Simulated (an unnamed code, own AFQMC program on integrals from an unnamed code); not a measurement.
# C₄H₁₀Al (doublet): AFQMC on the coupled-cluster ladder as a fragment species, def2-SVP

Aim: compute C₄H₁₀Al (doublet) with auxiliary-field quantum Monte Carlo on the same integrals as coupled cluster, and set the energies side by side.

Program: unnamed code, Gaussian basis, and an in-house AFQMC program on its integrals; all values are calculated. Level of theory: def2-SVP, frozen cores. These are calculated values, not measurements.

Plan: PBE (unrestricted); CCSD(T) on UHF; r2SCAN (unrestricted); PBE0 (unrestricted); B3LYP (unrestricted); CCSD(T) on UHF; wB97M-V (unrestricted); B2PLYP (unrestricted); MP2 on UHF; PBE (unrestricted); r2SCAN (unrestricted); PBE0 (unrestricted); B3LYP (unrestricted); wB97M-V (unrestricted); B2PLYP (unrestricted); Phaseless AFQMC, CISD trial on UHF.

1 further run of the same task is left out (it didn't finish).

## 1. What is computed

The geometry is a PBE0/def2-SVP stationary point (not a proven minimum).

15 atoms, charge 0, spin multiplicity 2.

Atoms are counted from 1 here; the program's logs count them from 0.

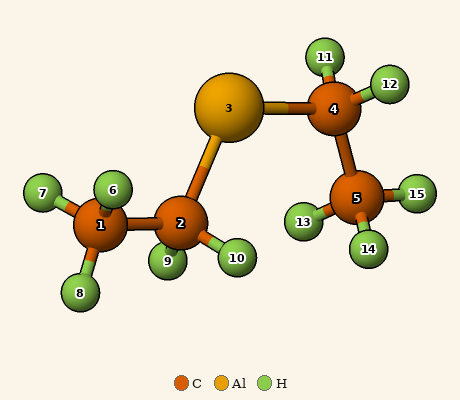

The structure; carbon orange, aluminium amber, hydrogen green; atoms are numbered from 1 in the order of the file.

## 2. PBE (unrestricted)

Contents of in.yaml:

```yaml
crystal:
  periodic: [false, false, false]
  atoms:
    - {symbol: C, position_ang: [-1.194371, -2.421875, -0.678736]}
    - {symbol: C, position_ang: [-0.312207, -1.377186, -0.003048]}
    - {symbol: Al, position_ang: [-0.645689, 0.552700, -0.341345]}
    - {symbol: C, position_ang: [0.534404, 1.877960, 0.561629]}
    - {symbol: C, position_ang: [1.813470, 1.325511, 1.191756]}
    - {symbol: H, position_ang: [-2.255492, -2.296410, -0.409166]}
    - {symbol: H, position_ang: [-1.139612, -2.353336, -1.777244]}
    - {symbol: H, position_ang: [-0.911514, -3.452616, -0.405430]}
    - {symbol: H, position_ang: [0.754623, -1.538892, -0.256999]}
    - {symbol: H, position_ang: [-0.350596, -1.485437, 1.099876]}
    - {symbol: H, position_ang: [0.765193, 2.687416, -0.154839]}
    - {symbol: H, position_ang: [-0.095286, 2.369021, 1.329905]}
    - {symbol: H, position_ang: [2.481424, 0.873482, 0.440279]}
    - {symbol: H, position_ang: [1.601383, 0.542021, 1.937366]}
    - {symbol: H, position_ang: [2.397871, 2.107841, 1.706397]}
basis:
  gaussian: {orbitals: def2-SVP}
magnetization: {spin_polarized: true, initial_magnetization: 1}
hamiltonian: {xc: {name: PBE}}
output: {orbitals: {seedname: orbitals}}
```

Run with:

```sh
$ dft run in.yaml --threads 1 --pin off --events-out ev --progress --plain --max-ram 5632MiB --backend cpu
```

Standard output:

```text
Functional definition: PBE
  name "PBE"
  cite "Perdew, Burke & Ernzerhof, Phys. Rev. Lett. 77, 3865 (1996) doi:10.1103/PhysRevLett.77.3865"
  parent pbe
  parameter kappa = 0.804
  parameter beta = 0.06672455060314922
  exchange = pbe_x(kappa = kappa, mu = beta*pi^2/3)
  correlation = pbe_c(beta = beta)
1405 factors; their error is unknown
mean field evaluation 1: about -10871.2956 eV, gradient 6.2e1 eV
mean field evaluation 2: about -10795.0644 eV, gradient 1.2e2 eV
mean field evaluation 4: about -10891.5941 eV, gradient 6.0e0 eV
mean field evaluation 8: about -10891.8293 eV, gradient 2.8e-1 eV
mean field evaluation 16: about -10891.7640 eV, gradient 3.9e-4 eV
mean field -10891.76403029 eV, -400.2649454102 hartree, gradient 1.3e-5 eV, S^2 0.751093; 0 other end points of the search recorded, 0 dependent functions left out
reference -10891.76407277 eV, -400.2649469716 hartree; 24, 23 occupied and 100, 101 virtual orbitals, 1405 factors
Total energy: -10891.76407277 eV, -400.2649469716 hartree
```

It took 4.7 s on 1 thread of AMD EPYC 7R13 (Zen 3), shared host; peak memory 4.6 GiB.

From the report: ⟨S²⟩ of the determinant 0.751 (pure doublet: 0.75).

## 3. CCSD(T) on UHF

in.yaml, as its differences from that of step 2:

```diff
@@ -21,3 +21,2 @@
 magnetization: {spin_polarized: true, initial_magnetization: 1}
-hamiltonian: {xc: {name: PBE}}
-output: {orbitals: {seedname: orbitals}}
+correlation: {method: ccsd_t, electrons: outside_noble_gas, hamiltonian_folder: ham}
```

Run with:

```sh
$ dft run in.yaml --threads 1 --pin off --events-out ev --progress --plain --max-ram 16896MiB --backend cuda --devices 0, --max-vram 18GiB
```

Standard output:

```text
Functional definition: HF
  name "HF"
  cite "Fock, Z. Phys. 61, 126 (1930) doi:10.1007/BF01340294"
  parent pbe
  exchange = exact_x
  correlation = 0
1270 factors; integrals over basis functions are off by at most 1.2e-3 eV
mean field evaluation 1: about -10852.7322 eV, gradient 2.5e1 eV
mean field evaluation 2: about -10852.7372 eV, gradient 2.5e1 eV
mean field evaluation 4: about -10856.8512 eV, gradient 2.9e0 eV
mean field evaluation 8: about -10856.9644 eV, gradient 5.3e-3 eV
mean field evaluation 16: about -10856.9588 eV, gradient 3.0e-1 eV
mean field evaluation 32: about -10854.6355 eV, gradient 3.5e-3 eV
mean field -10856.96444748 eV, -398.9860843299 hartree, gradient 3.9e-6 eV, S^2 0.753719; 1 other end points of the search recorded, 0 dependent functions left out
determinant -10856.96444748 eV, -398.9860843299 hartree, with singles and doubles -10875.91702634 eV, -399.6825787568 hartree
determinant -10854.63546697 eV, -398.9004958749 hartree, with singles and doubles -10873.82129560 eV, -399.6055620724 hartree
9 core orbitals not correlated: weight in the atoms' cores, before any rotation towards them, 1.000 or more for the frozen orbitals, at most 0.000 for the correlated occupied ones
reference -10856.96444748 eV, -398.9860843299 hartree; 15, 14 occupied and 100, 101 virtual orbitals, 1270 factors
second order -17.11234748 eV of doubles, -0.00000000 eV of singles
cycle   1  -18.95255037 eV  change    2.8e-5 eV  update   7.3e-4
cycle   2  -18.95239926 eV  change    1.5e-4 eV  update   4.7e-4
cycle   3  -18.95217857 eV  change    2.2e-4 eV  update   2.0e-4
cycle   4  -18.95220217 eV  change   -2.4e-5 eV  update   6.5e-5
cycle   5  -18.95233686 eV  change   -1.3e-4 eV  update   2.1e-5
cycle   6  -18.95239039 eV  change   -5.4e-5 eV  update   9.2e-6
cycle   7  -18.95238782 eV  change    2.6e-6 eV  update   5.5e-6
perturbative correction -0.56383859 eV, -0.0207206859 hartree
Total energy: -10876.48067388 eV, -399.7032924217 hartree
```

It took 9.5 s on 1 × NVIDIA H100 80GB HBM3 with 1 thread of AMD EPYC 7R13 (Zen 3), shared host; peak host memory 4.6 GiB.

From the report: ⟨S²⟩ of the determinant 0.754 (pure doublet: 0.75); correlation -19.5162 eV; T1 0.010; largest double amplitude 0.03.

This run also writes the integrals to the folder ham.

## 4. r2SCAN (unrestricted)

in.yaml, as its differences from that of step 3:

```diff
@@ -21,2 +21,2 @@
 magnetization: {spin_polarized: true, initial_magnetization: 1}
-correlation: {method: ccsd_t, electrons: outside_noble_gas, hamiltonian_folder: ham}
+hamiltonian: {xc: {name: r2SCAN}}
```

Run with:

```sh
$ dft run in.yaml --threads 1 --pin off --events-out ev --progress --plain --max-ram 5632MiB --backend cpu
```

Standard output:

```text
Functional definition: r2SCAN
  name "r2SCAN"
  cite "Furness, Kaplan, Ning, Perdew & Sun, J. Phys. Chem. Lett. 11, 8208 (2020) doi:10.1021/acs.jpclett.0c02405"
  cite "Furness, Kaplan, Ning, Perdew & Sun, J. Phys. Chem. Lett. 11, 9248 (2020) doi:10.1021/acs.jpclett.0c03077"
  parent r2scan
  parameter k0 = 0.174
  parameter k1 = 0.065
  parameter a1 = 4.9479
  exchange = r2scan_x(k0 = k0, k1 = k1, a1 = a1)
  correlation = r2scan_c
1405 factors; their error is unknown
mean field evaluation 1: about -10881.8185 eV, gradient 5.6e1 eV
mean field evaluation 2: about -10846.2340 eV, gradient 9.0e1 eV
mean field evaluation 4: about -10898.1966 eV, gradient 5.5e0 eV
mean field evaluation 8: about -10898.3575 eV, gradient 2.6e-1 eV
mean field evaluation 16: about -10898.2909 eV, gradient 2.4e-3 eV
mean field -10898.29087517 eV, -400.5048025355 hartree, gradient 5.5e-5 eV, S^2 0.752176; 0 other end points of the search recorded, 0 dependent functions left out
reference -10898.29089107 eV, -400.5048031201 hartree; 24, 23 occupied and 100, 101 virtual orbitals, 1405 factors
Total energy: -10898.29089107 eV, -400.5048031201 hartree
```

Run time: 9.5 s. Hardware: 1 thread of AMD EPYC 7R13 (Zen 3), shared host; peak memory 4.6 GiB.

From the report: ⟨S²⟩ of the determinant 0.752 (pure doublet: 0.75).

## 5. PBE0 (unrestricted)

in.yaml, as its differences from that of step 4:

```diff
@@ -21,2 +21,3 @@
 magnetization: {spin_polarized: true, initial_magnetization: 1}
-hamiltonian: {xc: {name: r2SCAN}}
+hamiltonian: {xc: {name: PBE0}}
+output: {orbitals: {seedname: orbitals}}
```

The command is unchanged.

Standard output:

```text
Functional definition: PBE0
  name "PBE0"
  cite "Adamo & Barone, J. Chem. Phys. 110, 6158 (1999) doi:10.1063/1.478522"
  cite "Perdew, Burke & Ernzerhof, Phys. Rev. Lett. 77, 3865 (1996) doi:10.1103/PhysRevLett.77.3865"
  parent pbe
  parameter a = 0.25
  parameter kappa = 0.804
  parameter beta = 0.06672455060314922
  exchange = (1 - a)*pbe_x(kappa = kappa, mu = beta*pi^2/3) + a*exact_x
  correlation = pbe_c(beta = beta)
1438 factors; their error is unknown
mean field evaluation 1: about -10881.0516 eV, gradient 4.8e1 eV
mean field evaluation 2: about -10872.8123 eV, gradient 6.1e1 eV
mean field evaluation 4: about -10893.3498 eV, gradient 1.8e0 eV
mean field evaluation 8: about -10893.4502 eV, gradient 5.9e-2 eV
mean field evaluation 16: about -10893.4502 eV, gradient 1.3e-4 eV
mean field -10893.45018290 eV, -400.3269103759 hartree, gradient 3.9e-5 eV, S^2 0.751498; 0 other end points of the search recorded, 0 dependent functions left out
reference -10893.45021604 eV, -400.3269115936 hartree; 24, 23 occupied and 100, 101 virtual orbitals, 1438 factors
Total energy: -10893.45021604 eV, -400.3269115936 hartree
```

Wall time 7 s (1 thread of AMD EPYC 7R13 (Zen 3), shared host); peak memory 4.6 GiB.

From the report: ⟨S²⟩ of the determinant 0.751 (pure doublet: 0.75).

## 6. B3LYP (unrestricted)

in.yaml, as its differences from that of step 5:

```diff
@@ -21,3 +21,2 @@
 magnetization: {spin_polarized: true, initial_magnetization: 1}
-hamiltonian: {xc: {name: PBE0}}
-output: {orbitals: {seedname: orbitals}}
+hamiltonian: {xc: {name: B3LYP}}
```

Same command.

Standard output:

```text
Functional definition: B3LYP
  name "B3LYP"
  cite "Stephens, Devlin, Chabalowski & Frisch, J. Phys. Chem. 98, 11623 (1994) doi:10.1021/j100096a001"
  cite "Becke, Phys. Rev. A 38, 3098 (1988) doi:10.1103/PhysRevA.38.3098"
  cite "Lee, Yang & Parr, Phys. Rev. B 37, 785 (1988) doi:10.1103/PhysRevB.37.785"
  cite "Vosko, Wilk & Nusair, Can. J. Phys. 58, 1200 (1980) doi:10.1139/p80-159"
  parameter a0 = 0.2
  parameter ax = 0.72
  parameter ac = 0.81
  exchange = (1 - a0 - ax)*slater_x + ax*b88_x + a0*exact_x
  correlation = (1 - ac)*vwn_rpa_c + ac*lyp_c
1438 factors; their error is unknown
mean field evaluation 1: about -10887.3048 eV, gradient 5.4e1 eV
mean field evaluation 2: about -10870.9192 eV, gradient 7.4e1 eV
mean field evaluation 4: about -10902.4898 eV, gradient 2.8e0 eV
mean field evaluation 8: about -10902.5277 eV, gradient 9.0e-2 eV
mean field evaluation 16: about -10902.5831 eV, gradient 2.4e-4 eV
mean field -10902.58310359 eV, -400.6625390206 hartree, gradient 3.0e-5 eV, S^2 0.751472; 0 other end points of the search recorded, 0 dependent functions left out
reference -10902.58336974 eV, -400.6625488016 hartree; 24, 23 occupied and 100, 101 virtual orbitals, 1438 factors
Total energy: -10902.58336974 eV, -400.6625488016 hartree
```

It took 6.5 s on 1 thread of AMD EPYC 7R13 (Zen 3), shared host; peak memory 4.6 GiB.

From the report: ⟨S²⟩ of the determinant 0.751 (pure doublet: 0.75).

## 7. CCSD(T) on UHF

in.yaml, as its differences from that of step 6:

```diff
@@ -19,4 +19,4 @@
 basis:
-  gaussian: {orbitals: def2-SVP}
+  gaussian: {orbitals: def2-TZVPP}
 magnetization: {spin_polarized: true, initial_magnetization: 1}
-hamiltonian: {xc: {name: B3LYP}}
+correlation: {method: ccsd_t, electrons: outside_noble_gas}
```

Run with:

```sh
$ dft run in.yaml --threads 1 --pin off --events-out ev --progress --plain --max-ram 16896MiB --backend cuda --devices 0, --max-vram 18GiB
```

Standard output:

```text
Functional definition: HF
  name "HF"
  cite "Fock, Z. Phys. 61, 126 (1930) doi:10.1007/BF01340294"
  parent pbe
  exchange = exact_x
  correlation = 0
1761 factors; integrals over basis functions are off by at most 1.2e-3 eV
mean field evaluation 1: about -10858.2354 eV, gradient 3.0e1 eV
mean field evaluation 2: about -10858.2387 eV, gradient 3.0e1 eV
mean field evaluation 4: about -10863.7226 eV, gradient 3.3e0 eV
mean field evaluation 8: about -10863.8818 eV, gradient 1.9e-1 eV
mean field evaluation 16: about -10863.8622 eV, gradient 7.7e-1 eV
mean field evaluation 32: about -10861.5941 eV, gradient 3.7e-2 eV
mean field -10863.88303756 eV, -399.2403378261 hartree, gradient 3.6e-6 eV, S^2 0.754629; 1 other end points of the search recorded, 0 dependent functions left out
determinant -10863.88303756 eV, -399.2403378261 hartree, with singles and doubles -10886.73749299 eV, -400.0802235717 hartree
determinant -10861.59452158 eV, -399.1562364150 hartree, with singles and doubles -10884.67161425 eV, -400.0043039284 hartree
9 core orbitals not correlated: weight in the atoms' cores, before any rotation towards them, 1.000 or more for the frozen orbitals, at most 0.000 for the correlated occupied ones
reference -10863.88303756 eV, -399.2403378261 hartree; 15, 14 occupied and 282, 283 virtual orbitals, 1761 factors
second order -20.93809000 eV of doubles, -0.00000000 eV of singles
cycle   1  -22.46976157 eV  change    -1.7e0 eV  update   3.0e-2
cycle   2  -22.51615107 eV  change   -4.6e-2 eV  update   7.2e-3
cycle   3  -22.51599183 eV  change    1.6e-4 eV  update   3.2e-3
cycle   4  -22.51655613 eV  change   -5.6e-4 eV  update   1.3e-3
cycle   5  -22.51708503 eV  change   -5.3e-4 eV  update   6.1e-4
cycle   6  -22.51715858 eV  change   -7.4e-5 eV  update   2.2e-4
cycle   7  -22.51727319 eV  change   -1.1e-4 eV  update   7.8e-5
cycle   8  -22.51729591 eV  change   -2.3e-5 eV  update   2.9e-5
perturbative correction -0.88659109 eV, -0.0325816214 hartree
Total energy: -10887.28692456 eV, -400.1004148094 hartree
```

Run time: 37 s. Hardware: 1 × NVIDIA H100 80GB HBM3 with 1 thread of AMD EPYC 7R13 (Zen 3), shared host; peak host memory 4.6 GiB.

From the report: ⟨S²⟩ of the determinant 0.755 (pure doublet: 0.75); correlation -23.4039 eV; T1 0.011; largest double amplitude 0.03.

## 8. wB97M-V (unrestricted)

in.yaml, as its differences from that of step 7:

```diff
@@ -19,4 +19,5 @@
 basis:
-  gaussian: {orbitals: def2-TZVPP}
+  gaussian: {orbitals: def2-SVP}
 magnetization: {spin_polarized: true, initial_magnetization: 1}
-correlation: {method: ccsd_t, electrons: outside_noble_gas}
+hamiltonian: {xc: {name: wB97M-V}}
+output: {orbitals: {seedname: orbitals}}
```

Run with:

```sh
$ dft run in.yaml --threads 1 --pin off --events-out ev --progress --plain --max-ram 5632MiB --backend cpu
```

Standard output:

```text
Functional definition: wB97M-V
  name "wB97M-V"
  cite "Mardirossian & Head-Gordon, J. Chem. Phys. 144, 214110 (2016) doi:10.1063/1.4952647"
  cite "Becke, J. Chem. Phys. 107, 8554 (1997) doi:10.1063/1.475007"
  cite "Vydrov & Van Voorhis, J. Chem. Phys. 133, 244103 (2010) doi:10.1063/1.3521275"
  # Of w^i u^j: cxij and so on, Table III.
  parameter omega = 0.3/bohr
  parameter cx = 0.15
  parameter cx01 = 1.007
  parameter cx10 = 0.259
  parameter css00 = 0.443
  parameter css04 = -1.437
  parameter css10 = -4.535
  parameter css20 = -3.390
  parameter css43 = 4.278
  parameter cos00 = 1.000
  parameter cos10 = 1.358
  parameter cos20 = 2.924
  parameter cos21 = -8.812
  parameter cos60 = -1.390
  parameter cos61 = 9.142
  parameter b = 6.0
  parameter c = 0.01
  gx(w, u) = 1 - cx + cx01*u + cx10*w
  gss(w, u) = css00 + css04*u^4 + css10*w + css20*w^2 + css43*w^4*u^3
  gos(w, u) = cos00 + cos10*w + (cos20 + cos21*u)*w^2 + (cos60 + cos61*u)*w^6
  exchange = spin_sum(e_x_unif_sr(omega)*gx(b97_w, b97_u_x)) + cx*exact_x_sr(omega) + exact_x_lr(omega)
  correlation = spin_sum(e_c_pw_mod_same_spin*gss(b97_w, b97_u_same))
      + integral(e_c_pw_mod_opposite_spin*gos(b97_w_opposite, b97_u_opposite)) + vv10(b, c)
1419 factors; their error is unknown
385 factors; integrals over basis functions are off by at most 8.1e-6 eV
mean field evaluation 1: about -10891.5801 eV, gradient 3.5e1 eV
mean field evaluation 2: about -10894.0527 eV, gradient 2.9e1 eV
mean field evaluation 4: about -10898.2938 eV, gradient 6.9e-1 eV
mean field evaluation 8: about -10898.3114 eV, gradient 2.6e-2 eV
mean field evaluation 16: about -10898.3363 eV, gradient 1.7e-4 eV
mean field -10898.33627237 eV, -400.5064708519 hartree, gradient 8.0e-5 eV, S^2 0.751145; 0 other end points of the search recorded, 0 dependent functions left out
reference -10898.33632425 eV, -400.5064727584 hartree; 24, 23 occupied and 100, 101 virtual orbitals, 1419 factors
Total energy: -10898.33632425 eV, -400.5064727584 hartree
```

Wall time 21 s (1 thread of AMD EPYC 7R13 (Zen 3), shared host); peak memory 4.6 GiB.

From the report: ⟨S²⟩ of the determinant 0.751 (pure doublet: 0.75).

## 9. B2PLYP (unrestricted)

in.yaml, as its differences from that of step 8:

```diff
@@ -21,3 +21,3 @@
 magnetization: {spin_polarized: true, initial_magnetization: 1}
-hamiltonian: {xc: {name: wB97M-V}}
-output: {orbitals: {seedname: orbitals}}
+hamiltonian: {xc: {name: B2PLYP}}
+correlation: {electrons: outside_noble_gas}
```

The command is unchanged.

Standard output:

```text
Functional definition: B2PLYP
  name "B2PLYP"
  cite "Grimme, J. Chem. Phys. 124, 034108 (2006) doi:10.1063/1.2148954"
  cite "Becke, Phys. Rev. A 38, 3098 (1988) doi:10.1103/PhysRevA.38.3098"
  cite "Lee, Yang & Parr, Phys. Rev. B 37, 785 (1988) doi:10.1103/PhysRevB.37.785"
  parameter a = 0.53
  parameter c = 0.27
  exchange = (1 - a)*b88_x + a*exact_x
  correlation = (1 - c)*lyp_c + c*(mp2_os + mp2_ss)
1270 factors; integrals over basis functions are off by at most 1.2e-3 eV
mean field evaluation 1: about -10879.5759 eV, gradient 3.8e1 eV
mean field evaluation 2: about -10879.5759 eV, gradient 3.8e1 eV
mean field evaluation 4: about -10887.4322 eV, gradient 1.9e0 eV
mean field evaluation 8: about -10887.4694 eV, gradient 7.9e-2 eV
mean field evaluation 16: about -10887.4696 eV, gradient 1.2e-4 eV
mean field -10887.46957156 eV, -400.1071269630 hartree, gradient 8.6e-6 eV, S^2 0.752753; 0 other end points of the search recorded, 0 dependent functions left out
9 core orbitals not correlated: weight in the atoms' cores, before any rotation towards them, 1.000 or more for the frozen orbitals, at most 0.000 for the correlated occupied ones
reference -10887.46974263 eV, -400.1071332497 hartree; 15, 14 occupied and 100, 101 virtual orbitals, 1270 factors
second order -20.92143703 eV of doubles, -0.00000000 eV of singles
Total energy: -10893.11853063 eV, -400.3147223797 hartree
```

Run time: 7.5 s. Hardware: 1 thread of AMD EPYC 7R13 (Zen 3), shared host; peak memory 4.6 GiB.

From the report: ⟨S²⟩ of the determinant 0.753 (pure doublet: 0.75).

## 10. MP2 on UHF

in.yaml, as its differences from that of step 9:

```diff
@@ -19,5 +19,4 @@
 basis:
-  gaussian: {orbitals: def2-SVP}
+  gaussian: {orbitals: "def2-QZVPP.json"}
 magnetization: {spin_polarized: true, initial_magnetization: 1}
-hamiltonian: {xc: {name: B2PLYP}}
-correlation: {electrons: outside_noble_gas}
+correlation: {method: mp2, electrons: outside_noble_gas}
```

Run with:

```sh
$ dft run in.yaml --threads 1 --pin off --events-out ev --progress --plain --max-ram 16896MiB --backend cuda --devices 0, --max-vram 18GiB
```

Standard output:

```text
Functional definition: HF
  name "HF"
  cite "Fock, Z. Phys. 61, 126 (1930) doi:10.1007/BF01340294"
  parent pbe
  exchange = exact_x
  correlation = 0
3507 factors; integrals over basis functions are off by at most 9.6e-4 eV
mean field evaluation 1: about -10857.7682 eV, gradient 3.3e1 eV
mean field evaluation 2: about -10857.7702 eV, gradient 3.3e1 eV
mean field evaluation 4: about -10864.0952 eV, gradient 3.4e0 eV
mean field evaluation 8: about -10864.2734 eV, gradient 2.1e-1 eV
mean field -10864.27480512 eV, -399.2547350181 hartree, gradient 3.8e-6 eV, S^2 0.754706; 0 other end points of the search recorded, 0 dependent functions left out
9 core orbitals not correlated: weight in the atoms' cores, before any rotation towards them, 1.000 or more for the frozen orbitals, at most 0.000 for the correlated occupied ones
reference -10864.27480512 eV, -399.2547350181 hartree; 15, 14 occupied and 574, 575 virtual orbitals, 3507 factors
second order -22.25751633 eV of doubles, -0.00000000 eV of singles
Total energy: -10886.53232145 eV, -400.0726836567 hartree
```

It took 12 s on 1 × NVIDIA H100 80GB HBM3 with 1 thread of AMD EPYC 7R13 (Zen 3), shared host; peak host memory 4.6 GiB.

From the report: ⟨S²⟩ of the determinant 0.755 (pure doublet: 0.75).

## 11. PBE (unrestricted)

in.yaml, as its differences from that of step 10:

```diff
@@ -19,4 +19,5 @@
 basis:
-  gaussian: {orbitals: "def2-QZVPP.json"}
+  gaussian: {orbitals: def2-TZVP}
 magnetization: {spin_polarized: true, initial_magnetization: 1}
-correlation: {method: mp2, electrons: outside_noble_gas}
+hamiltonian: {xc: {name: PBE}}
+output: {orbitals: {seedname: orbitals}}
```

Same command.

Standard output:

```text
Functional definition: PBE
  name "PBE"
  cite "Perdew, Burke & Ernzerhof, Phys. Rev. Lett. 77, 3865 (1996) doi:10.1103/PhysRevLett.77.3865"
  parent pbe
  parameter kappa = 0.804
  parameter beta = 0.06672455060314922
  exchange = pbe_x(kappa = kappa, mu = beta*pi^2/3)
  correlation = pbe_c(beta = beta)
1419 factors; their error is unknown
mean field evaluation 1: about -10872.2736 eV, gradient 7.4e1 eV
mean field evaluation 2: about -10758.9043 eV, gradient 1.4e2 eV
mean field evaluation 4: about -10898.4465 eV, gradient 8.3e0 eV
mean field evaluation 8: about -10898.8870 eV, gradient 1.7e-1 eV
mean field evaluation 16: about -10898.8380 eV, gradient 6.4e-4 eV
mean field -10898.83796456 eV, -400.5249076997 hartree, gradient 2.4e-5 eV, S^2 0.751381; 0 other end points of the search recorded, 0 dependent functions left out
reference -10898.83801770 eV, -400.5249096526 hartree; 24, 23 occupied and 197, 198 virtual orbitals, 1419 factors
Total energy: -10898.83801770 eV, -400.5249096526 hartree
```

Wall time 6 s (1 × NVIDIA H100 80GB HBM3 with 1 thread of AMD EPYC 7R13 (Zen 3), shared host); peak host memory 4.6 GiB.

From the report: ⟨S²⟩ of the determinant 0.751 (pure doublet: 0.75).

(Continued in part 2 of 2.)
